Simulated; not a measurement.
## The substitutional impurity B_O in Al2O3 (R-3c) at charge +1

One charge state (+1) of a substitutional impurity in Al2O3 (R-3c), run in a cell of 80 host atoms with 1 O taken out and 1 B put in.

Main program and level: unnamed code; plane-wave PAW DFT, PBEsol; relaxation and single points of a defect supercell at fixed charge in a uniform background.

## 1. The starting structure

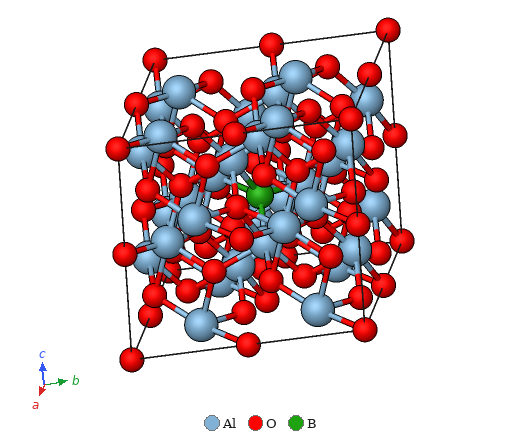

The cell as given, slightly off an axis (aluminium light blue, oxygen red, boron green). Bonds to atoms that aren't drawn are left out. Some periodic images of atoms are drawn too.

The cell holds 80 atoms: 32 Al, 47 O and 1 B. Its edges and angles: a = 10.278 Å, b = 10.278 Å, c = 10.278 Å, α = 55.3°, β = 55.3°, γ = 55.3°. It derives from Al2O3 (space group R-3c). Nearest the centre at fractional (0.625, 0.278, 0.472): B49 at 0.00 Å, Al2 at 1.86 Å, Al41 at 1.86 Å, Al53 at 1.97 Å, Al54 at 1.97 Å, O16 at 2.53 Å, O80 at 2.53 Å, O58 at 2.62 Å. The cell carries charge +1.

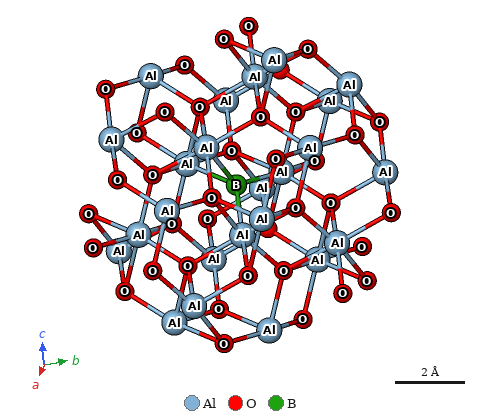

The atoms within 5 Å of the centre.

Known beforehand: the electronic dielectric constant, (3.29, 3.29, 3.26), and the static one, (9.66, 9.66, 11.75), from a response run on this crystal (DFPT, PBEsol) at that run's own cell.

The cell's shortest repeat is 9.5 Å.

Spin is on, and the cell's moment is fixed at 2 μB.

## 2. Relaxation, PBEsol

Each atom starts 0.05 Å or so off its site in a random direction: a symmetric start keeps its symmetry, and would miss off-centre moves and Jahn–Teller distortions. Forces are taken at one point at (¼, ¼, ¼). The cell holds 1 electron fewer than the neutral one, with a uniform background that keeps it neutral on the whole. The moment is locked at 2 μB to get this spin state; other moments, where tried, are runs of their own.

File qp1_M2.relax/input.yaml:

```yaml
crystal:
  lattice:
    - [4.77330533, 2.75586912, 8.67524507]
    - [-4.77330533, 2.75586912, 8.67524507]
    - [0.0, -5.51173823, 8.67524507]
  atoms:
    - { symbol: Al, position: [0.3239766, 0.3239766, 0.3239766] }
    - { symbol: Al, position: [0.4260234, 0.4260234, 0.4260234] }
    - { symbol: Al, position: [0.0739766, 0.0739766, 0.0739766] }
    - { symbol: Al, position: [0.1760234, 0.1760234, 0.1760234] }
    - { symbol: O, position: [0.22208415, 0.02791585, 0.375] }
    - { symbol: O, position: [0.47208415, 0.125, 0.27791585] }
    - { symbol: O, position: [0.02791585, 0.375, 0.22208415] }
    - { symbol: O, position: [0.375, 0.22208415, 0.02791585] }
    - { symbol: O, position: [0.125, 0.27791585, 0.47208415] }
    - { symbol: O, position: [0.27791585, 0.47208415, 0.125] }
    - { symbol: Al, position: [0.3239766, 0.3239766, 0.8239766] }
    - { symbol: Al, position: [0.4260234, 0.4260234, 0.9260234] }
    - { symbol: Al, position: [0.0739766, 0.0739766, 0.5739766] }
    - { symbol: Al, position: [0.1760234, 0.1760234, 0.6760234] }
    - { symbol: O, position: [0.22208415, 0.02791585, 0.875] }
    - { symbol: O, position: [0.47208415, 0.125, 0.77791585] }
    - { symbol: O, position: [0.02791585, 0.375, 0.72208415] }
    - { symbol: O, position: [0.375, 0.22208415, 0.52791585] }
    - { symbol: O, position: [0.125, 0.27791585, 0.97208415] }
    - { symbol: O, position: [0.27791585, 0.47208415, 0.625] }
    - { symbol: Al, position: [0.3239766, 0.8239766, 0.3239766] }
    - { symbol: Al, position: [0.4260234, 0.9260234, 0.4260234] }
    - { symbol: Al, position: [0.0739766, 0.5739766, 0.0739766] }
    - { symbol: Al, position: [0.1760234, 0.6760234, 0.1760234] }
    - { symbol: O, position: [0.22208415, 0.52791585, 0.375] }
    - { symbol: O, position: [0.47208415, 0.625, 0.27791585] }
    - { symbol: O, position: [0.02791585, 0.875, 0.22208415] }
    - { symbol: O, position: [0.375, 0.72208415, 0.02791585] }
    - { symbol: O, position: [0.125, 0.77791585, 0.47208415] }
    - { symbol: O, position: [0.27791585, 0.97208415, 0.125] }
    - { symbol: Al, position: [0.3239766, 0.8239766, 0.8239766] }
    - { symbol: Al, position: [0.4260234, 0.9260234, 0.9260234] }
    - { symbol: Al, position: [0.0739766, 0.5739766, 0.5739766] }
    - { symbol: Al, position: [0.1760234, 0.6760234, 0.6760234] }
    - { symbol: O, position: [0.22208415, 0.52791585, 0.875] }
    - { symbol: O, position: [0.47208415, 0.625, 0.77791585] }
    - { symbol: O, position: [0.02791585, 0.875, 0.72208415] }
    - { symbol: O, position: [0.375, 0.72208415, 0.52791585] }
    - { symbol: O, position: [0.125, 0.77791585, 0.97208415] }
    - { symbol: O, position: [0.27791585, 0.97208415, 0.625] }
    - { symbol: Al, position: [0.8239766, 0.3239766, 0.3239766] }
    - { symbol: Al, position: [0.9260234, 0.4260234, 0.4260234] }
    - { symbol: Al, position: [0.5739766, 0.0739766, 0.0739766] }
    - { symbol: Al, position: [0.6760234, 0.1760234, 0.1760234] }
    - { symbol: O, position: [0.72208415, 0.02791585, 0.375] }
    - { symbol: O, position: [0.97208415, 0.125, 0.27791585] }
    - { symbol: O, position: [0.52791585, 0.375, 0.22208415] }
    - { symbol: O, position: [0.875, 0.22208415, 0.02791585] }
    - { symbol: B, position: [0.625, 0.27791585, 0.47208415] }
    - { symbol: O, position: [0.77791585, 0.47208415, 0.125] }
    - { symbol: Al, position: [0.8239766, 0.3239766, 0.8239766] }
    - { symbol: Al, position: [0.9260234, 0.4260234, 0.9260234] }
    - { symbol: Al, position: [0.5739766, 0.0739766, 0.5739766] }
    - { symbol: Al, position: [0.6760234, 0.1760234, 0.6760234] }
    - { symbol: O, position: [0.72208415, 0.02791585, 0.875] }
    - { symbol: O, position: [0.97208415, 0.125, 0.77791585] }
    - { symbol: O, position: [0.52791585, 0.375, 0.72208415] }
    - { symbol: O, position: [0.875, 0.22208415, 0.52791585] }
    - { symbol: O, position: [0.625, 0.27791585, 0.97208415] }
    - { symbol: O, position: [0.77791585, 0.47208415, 0.625] }
    - { symbol: Al, position: [0.8239766, 0.8239766, 0.3239766] }
    - { symbol: Al, position: [0.9260234, 0.9260234, 0.4260234] }
    - { symbol: Al, position: [0.5739766, 0.5739766, 0.0739766] }
    - { symbol: Al, position: [0.6760234, 0.6760234, 0.1760234] }
    - { symbol: O, position: [0.72208415, 0.52791585, 0.375] }
    - { symbol: O, position: [0.97208415, 0.625, 0.27791585] }
    - { symbol: O, position: [0.52791585, 0.875, 0.22208415] }
    - { symbol: O, position: [0.875, 0.72208415, 0.02791585] }
    - { symbol: O, position: [0.625, 0.77791585, 0.47208415] }
    - { symbol: O, position: [0.77791585, 0.97208415, 0.125] }
    - { symbol: Al, position: [0.8239766, 0.8239766, 0.8239766] }
    - { symbol: Al, position: [0.9260234, 0.9260234, 0.9260234] }
    - { symbol: Al, position: [0.5739766, 0.5739766, 0.5739766] }
    - { symbol: Al, position: [0.6760234, 0.6760234, 0.6760234] }
    - { symbol: O, position: [0.72208415, 0.52791585, 0.875] }
    - { symbol: O, position: [0.97208415, 0.625, 0.77791585] }
    - { symbol: O, position: [0.52791585, 0.875, 0.72208415] }
    - { symbol: O, position: [0.875, 0.72208415, 0.52791585] }
    - { symbol: O, position: [0.625, 0.77791585, 0.97208415] }
    - { symbol: O, position: [0.77791585, 0.97208415, 0.625] }
  host:
    repeats: [2, 2, 2]
    atoms:
      - { symbol: Al, position: [0.6479532, 0.6479532, 0.6479532] }
      - { symbol: Al, position: [0.8520468, 0.8520468, 0.8520468] }
      # ... 8 more atoms of the perfect host
total_charge: 1
basis:
  ecutwfc: 420
  xc_grid: 2
hamiltonian:
  xc: pbesol
  pseudopotentials: { kind: paw, paw: { folder: soft_1 }, xc_functional: pbe }
kpoints:
  mp_grid: { grid: [1, 1, 1], shift: [0.25, 0.25, 0.25] }
magnetization:
  spin_polarized: true
  initial_magnetization: 2
  spin_locking: { lock_magnetization: hard }
scf:
  occupations: { method: fixed }
  max_iter: 60
output:
  forces: true
  charged_corrections:
    epsilon: [3.29, 3.29, 3.26]
    static_epsilon: [9.66, 9.66, 11.75]
    defect_position: [0.625, 0.277916, 0.472084]
relax:
  f_tol: 0.02
  max_steps: 80
  random_displacement: { amplitude: 0.05, seed: 8209 }
checkpoint:
  write: "../qp1_M2.relax.run"
  compress: false
  write_wavefunctions: true
  write_every: 100000
```

Run with:

```sh
dft run input.yaml --threads 4 --pin off --max-ram 7536MiB --backend cpu --events-out ev --progress --plain --runs-dir out
```

Numbers of over 12 decimals in the logs are rounded to 6 here.

The log of the run:

```text
[... repeated set-up lines and file paths are left out, and long positions are rounded to six places ...]
Engine: dft, aarch64-unknown-linux-gnu
Pseudopotentials: kind: paw
Pseudopotential: Al, paw, valence charge 3, recommended cutoff 420 eV (normal), soft_1/Al.paw
Pseudopotential: O, paw, valence charge 6, recommended cutoff 420 eV (normal), soft_1/O.paw
Pseudopotential: B, paw, valence charge 3, recommended cutoff 420 eV (normal), soft_1/B.paw
Functional definition: PBEsol
  exchange = pbesol_x
  correlation = pbesol_c
Crystal: 80 atoms, lattice volume = 684.717 Å³
Basis set: ecut = 420 eV, 13355 PW (Γ), exchange–correlation on 144×144×144 points (8 copies of the dense FFT grid, shifted against one another)
Bands: 271, of which v1, the nominal top of the filled ones, is band 190 counted from 1 (189 counted from 0)
Symmetry: 1 space group operations
k-points: 1
Non-local potential: Al, projectors of the file, l = 0: 2, l = 1: 2, l = 2: 1
Non-local potential: O, projectors of the file, l = 0: 2, l = 1: 2, l = 2: 1
Non-local potential: B, projectors of the file, l = 0: 2, l = 1: 2, l = 2: 1
PAW form: soft (Blöchl's): semilocal exchange-correlation on the pseudo side does not see the compensation charge
PAW frozen core: Al, regenerated for the run's functional, and the local potential with it (the file was generated under x = pbe(κ = 0.804, μ = 0.219515), c = pbe(β = 0.066725))
PAW frozen core: O, regenerated for the run's functional, and the local potential with it (the file was generated under x = pbe(κ = 0.804, μ = 0.219515), c = pbe(β = 0.066725))
PAW frozen core: B, regenerated for the run's functional, and the local potential with it (the file was generated under x = pbe(κ = 0.804, μ = 0.219515), c = pbe(β = 0.066725))
PAW one-centre angular grid: Al, 110 points (default); XC on 64 Gauss nodes
PAW one-centre angular grid: O, 110 points (default); XC on 64 Gauss nodes
PAW one-centre angular grid: B, 110 points (default); XC on 64 Gauss nodes
Initial density: superposition of atomic densities (chi_scale 0.1, normalization cell, long waves kept (reshape's long-wave potential 0.36 eV rms))
Starting moments: Σ|m| = 2 μB on 80 of 80 sites
Initial wavefunctions: pseudopotential atomic-orbital guess
Functional: x = pbesol(κ = 0.804, μ = 0.123457), c = pbesol(β = 0.046)
SCF iter   1: F=—  HF=-43448.464133 eV  |F-HF|=—  |Δ(HF+E_count)|=         —  Δρ=6.13e-2 (↑6.13e-2 ↓5.87e-2)  dr2=1.06e2  dr2_m=1.85e-1  M=2.000 μB ∫|m|=2.009 μB  β_m=0.30  ethr=3.10e-3  ⟨swp⟩=5.0  Hψ=1667  notcnv=0  defer=156
preconditioner: auto → Resta (q_TF=auto, 2.473 Å⁻¹)  ε∞=3.4  [insulator: Δε(μ)=0.063 eV  Ē_g=17.946 eV  n_scr=174 (ndim 8)  ℏωp=27.7 eV  f_vac=0.000  ε∞_Penn≈3.4]
spin=Collinear: Resta preconditioning applied to the charge; magnetization (m = ρ↑ − ρ↓) channel mixes plain (no charge-response kernel on spin).
SCF iter   2: F=—  HF=-43426.721895 eV  |F-HF|=—  |Δ(HF+E_count)|=    2.17e1  Δρ=3.14e-2 (↑3.14e-2 ↓3.05e-2)  dr2=2.56e1  dr2_m=3.69e-1  M=2.000 μB ∫|m|=2.061 μB  β_m=0.43  ethr=3.10e-3  ⟨swp⟩=3.0  Hψ=911  notcnv=0  defer=157
SCF iter   3: F=—  HF=-43420.194498 eV  |F-HF|=—  |Δ(HF+E_count)|=    6.53e0  Δρ=1.45e-2 (↑1.45e-2 ↓1.33e-2)  dr2=2.88e0  dr2_m=5.58e-2  M=2.000 μB ∫|m|=2.073 μB  β_m=0.53  ethr=3.10e-3  ⟨swp⟩=2.0  Hψ=814  notcnv=0  defer=157
SCF iter   4: F=—  HF=-43419.704463 eV  |F-HF|=—  |Δ(HF+E_count)|=   4.90e-1  Δρ=5.57e-3 (↑5.49e-3 ↓5.57e-3)  dr2=5.27e-1  dr2_m=1.63e-2  M=2.000 μB ∫|m|=2.078 μB  β_m=0.60  ethr=7.58e-4  ⟨swp⟩=2.5  Hψ=767  notcnv=0  defer=157
SCF iter   5: F=—  HF=-43419.669935 eV  |F-HF|=—  |Δ(HF+E_count)|=   3.45e-2  Δρ=1.16e-3 (↑1.08e-3 ↓1.16e-3)  dr2=3.63e-2  dr2_m=6.07e-4  M=2.000 μB ∫|m|=2.083 μB  β_m=0.68  ethr=1.39e-4  ⟨swp⟩=2.5  Hψ=782  notcnv=0  defer=157
SCF iter   6: F=—  HF=-43419.669383 eV  |F-HF|=—  |Δ(HF+E_count)|=   5.52e-4  Δρ=5.95e-4 (↑4.46e-4 ↓5.95e-4)  dr2=6.83e-3  dr2_m=1.33e-4  M=2.000 μB ∫|m|=2.077 μB  β_m=0.64  ethr=9.55e-6  ⟨swp⟩=2.5  Hψ=695  notcnv=0  defer=158
SCF iter   7: F=—  HF=-43419.669561 eV  |F-HF|=—  |Δ(HF+E_count)|=   1.78e-4  Δρ=1.85e-4 (↑1.50e-4 ↓1.85e-4)  dr2=5.71e-4  dr2_m=3.99e-5  M=2.000 μB ∫|m|=2.076 μB  β_m=0.81  ethr=1.80e-6  ⟨swp⟩=2.5  Hψ=821  notcnv=0  defer=158
SCF iter   8: F=—  HF=-43419.669809 eV  |F-HF|=—  |Δ(HF+E_count)|=   2.48e-4  Δρ=7.91e-5 (↑7.54e-5 ↓7.91e-5)  dr2=1.21e-4  dr2_m=2.65e-6  M=2.000 μB ∫|m|=2.075 μB  β_m=0.70  ethr=1.50e-7  ⟨swp⟩=2.0  Hψ=769  notcnv=0  defer=158
SCF iter   9: F=—  HF=-43419.669794 eV  |F-HF|=—  |Δ(HF+E_count)|=   1.51e-5  Δρ=2.03e-5 (↑2.03e-5 ↓1.81e-5)  dr2=7.57e-6  dr2_m=4.19e-7  M=2.000 μB ∫|m|=2.075 μB  β_m=0.75  ethr=2.63e-9  ⟨swp⟩=2.0  Hψ=1673  notcnv=0
SCF iter  10: F=-43419.669794 eV  HF=-43419.669795 eV  |F-HF|=4.22e-7  |Δ(HF+E_count)|=   4.66e-7  Δρ=6.86e-6 (↑5.91e-6 ↓6.86e-6)  dr2=8.59e-7  dr2_m=1.91e-8  M=2.000 μB ∫|m|=2.075 μB  ethr=1.99e-9  ⟨swp⟩=3.0  Hψ=1214  notcnv=0
SCF 1 converged in 10 iterations: F = -43419.669794 eV  dr2 = 8.59e-7
  greatest PAW one-centre occupation: 0.861 electrons in one spin orbital (limit 2), on the O atom at site 57 (counted from 0), in its partial waves of l = 0
[...]
relax step   9: F+E_penalty+E_count = -43424.05299827 eV  Δ(F+E_penalty+E_count) = -2.244e-2 eV  max|allowed force component| = 3.546e-1 eV/Å  Δτ_max = 0.1988 Å  (7 SCF iters, dr2 threshold 2.25e-5 eV, accepted)
relax step  10: F+E_penalty+E_count = -43424.17439469 eV  Δ(F+E_penalty+E_count) = -1.214e-1 eV  max|allowed force component| = 7.813e-1 eV/Å  Δτ_max = 0.1786 Å  (6 SCF iters, dr2 threshold 1.00e-4 eV, accepted)
relax step  11: F+E_penalty+E_count = -43424.57407246 eV  Δ(F+E_penalty+E_count) = -3.997e-1 eV  max|allowed force component| = 6.589e-1 eV/Å  Δτ_max = 0.1946 Å  (6 SCF iters, dr2 threshold 1.00e-4 eV, accepted)
relax step  12: F+E_penalty+E_count = -43424.56106851 eV  Δ(F+E_penalty+E_count) = +1.300e-2 eV  max|allowed force component| = 1.355e0 eV/Å  Δτ_max = 0.1790 Å  (6 SCF iters, dr2 threshold 1.00e-4 eV, rejected (line search))
relax step  13: F+E_penalty+E_count = -43424.66003522 eV  Δ(F+E_penalty+E_count) = -8.596e-2 eV  max|allowed force component| = 7.400e-1 eV/Å  Δτ_max = 0.0870 Å  (8 SCF iters, accepted)
relax step  14: F+E_penalty+E_count = -43424.69334008 eV  Δ(F+E_penalty+E_count) = -3.330e-2 eV  max|allowed force component| = 1.886e-1 eV/Å  Δτ_max = 0.0275 Å  (5 SCF iters, dr2 threshold 1.00e-4 eV, accepted)
relax step  15: F+E_penalty+E_count = -43424.69742648 eV  Δ(F+E_penalty+E_count) = -4.086e-3 eV  max|allowed force component| = 1.757e-2 eV/Å  Δτ_max = 0.0203 Å  (5 SCF iters, dr2 threshold 2.31e-6 eV, accepted)
[...]
relax step  16: F+E_penalty+E_count = -43424.69742659 eV  Δ(F+E_penalty+E_count) = -1.102e-7 eV  max|allowed force component| = 1.745e-2 eV/Å  Δτ_max = 0.0000 Å  (4 SCF iters, accepted)
NSCF: frozen V_eff on 1 k-points
the band table was solved once a step of the walk had ended and its energy, with any forces and stress, was formed, with the checks that follow a solve (2733 applications of the Hamiltonian). They found nothing against the state; [...]
SCF converged after 4 iterations
Magnetization: 2.0000 μB (191.0000 up, 189.0000 down)
Absolute magnetization: 2.0609 μB (∫|ρ↑−ρ↓|, with the PAW one-centre terms)
Spin contamination: 0.0055 ħ² per cell (⟨S²⟩ above its minimum at these occupations)
Per-site moments (μB) at R_I (Å): [(0.000113013, 0.760504), (0.027789, 0.760964), (0.000210647, 0.767744), [... 77 left out ...]
Free energy (F): -43424.697427 eV
Harris-Foulkes:  -43424.697427 eV  (|F-HF|=7.28e-11)
Internal energy: -43424.697427 eV  (E = F + TS)
E sigma→0 (E₀):  -43424.697427 eV
Fermi energy:    10.674031 (↑ 10.674031, ↓ 7.837998) eV
--- Per-component energies (eV) ---
  E_band       = 455.386847
  E_kinetic    = 8962.707659
  E_local      = -15590.533367  (includes V_loc(G=0)·N_el)
  E_nonlocal   = 2784.341838
  E_hartree    = 5916.693433
  E_xc         = -4632.880119
  E_vxc        = -5350.269041  (∫ρ·V_xc dr)
  E_paw        = -22096.490154  (= ΣΔE_a)
  E_vpaw       = -2184.284775  (= ΣTr[D̂ρ^β])
  E_aug_tail   = 0.037189  (compensation charges beyond the density's cutoff)
  E_ewald      = -18770.859599
  E_core_change = 2.285693  (= ΣΔE_core)
  E_smearing   = -0.000000  (= −TS)
  E_closure    = 0.000000  (closes the sum)
  E_deformation_potential = 18.612790  (in the stress; not in F)
  Σ components = -43424.697427   (vs F -43424.697427, Δ=0.00e0)
--- Forces (eV/Å), atoms counted from 1 ---
  atom   1  Al    -0.00154907    -0.00027369    -0.00335578
  atom   2  Al    -0.00544160    -0.00641277    -0.00110767
  [... 13 atoms left out ...]
  atom  16  O     -0.00384058     0.00167073     0.00439706
  [... 1 atom left out ...]
  atom  18  O      0.00248747     0.00338737     0.00664614
  [... 22 atoms left out ...]
  atom  41  Al     0.00254154    -0.01353878    -0.00765860
  [... 3 atoms left out ...]
  atom  45  O      0.00577483    -0.00520598    -0.01003323
  [... 3 atoms left out ...]
  atom  49  B      0.01567436    -0.01452911     0.00948965
  [... 3 atoms left out ...]
  atom  53  Al     0.00183267     0.01744623     0.00277102
  atom  54  Al    -0.00271562     0.00730641    -0.00341557
  [... 3 atoms left out ...]
  atom  58  O     -0.00080240    -0.00200955    -0.00190675
  [... 21 atoms left out ...]
  atom  80  O     -0.00797735     0.00817525    -0.00286458
  max |Σ_I F_I| component: 8.04e-6 eV/Å
--- Charged-cell corrections in eV (Makov–Payne, q = +1.000 e, ε = [9.660, 9.660, 11.750]) ---
  F (periodic)     = -43424.697427  (uncorrected; the corrections below are reported, never added to it)
  E_corr1          = +0.228800  (monopole, q²α_M/2ε̄L, of the cell on which ε is isotropic)
  F Makov-Payne    = -43424.468627  (F + E_corr1; no measured alignment; for a localised charge, not one spread in a band: unchecked)
  no potential alignment in this run, which stands beside a crystal: run the host's input off dft write-host-input, and read the two finished runs by dft place-levels (neither reads a slab, a wire or a sheet, whose cell leaves a vacuum)
--- Band table (eV) ---
  k-point 0 ↑: bands = ["-11.6238", "-11.2032", "-10.9272", "-10.6488", [... 263 left out ...] "20.4938", "20.5046", "20.5650", "20.6374"]
  k-point 0 ↓: bands = ["-11.5853", "-11.1337", "-10.8844", "-10.6404", [... 263 left out ...] "20.5170", "20.5381", "20.5967", "20.6697"]
--- Relaxed structure (16 steps of the walk, 15 accepted, 0 SCFs on fresh bases) ---
  F+E_penalty+E_count = -43424.69742659 eV   max|allowed force component| = 1.745e-2 eV/Å
  atoms:
    - { symbol: Al, position: [0.320048, 0.323887, 0.324108] }
    - { symbol: Al, position: [0.415299, 0.434451, 0.422399] }
    [... 13 atoms left out ...]
    - { symbol: O, position: [0.468332, 0.120436, 0.785753] }
    [... 1 atom left out ...]
    - { symbol: O, position: [0.364255, 0.222131, 0.532599] }
    [... 22 atoms left out ...]
    - { symbol: Al, position: [0.842707, 0.331625, 0.309996] }
    [... 3 atoms left out ...]
    - { symbol: O, position: [0.704612, 0.089837, 0.380176] }
    [... 3 atoms left out ...]
    - { symbol: B, position: [0.659899, 0.238964, 0.415060] }
    [... 3 atoms left out ...]
    - { symbol: Al, position: [0.543081, 0.067791, 0.605178] }
    - { symbol: Al, position: [0.684573, 0.167787, 0.673732] }
    [... 3 atoms left out ...]
    - { symbol: O, position: [0.879004, 0.221605, 0.527466] }
    [... 21 atoms left out ...]
    - { symbol: O, position: [0.778575, 0.964170, 0.634060] }
```

The job ended after 4.2 min (4 threads of Arm Neoverse V1, shared host; peak memory 2.3 GiB).

(Part 1 of 2 ends here.)

[Logs are printed without paths, hosts, clocks, repeated set-up lines and the standing remarks that a program may print on its own settings, such as how far it seeks lower states.]

[Hosts, paths, dates, database ids (printed as entryN), source tags and the programs' standing remarks are cut or masked in the printed files.]

[A defect's name tells the site on which it was built; relaxed atoms can leave that site.]

[For some hosts the program warned that the k-mesh of the response run may be too coarse for force constants and the static dielectric constant; such warnings are not shown here.]
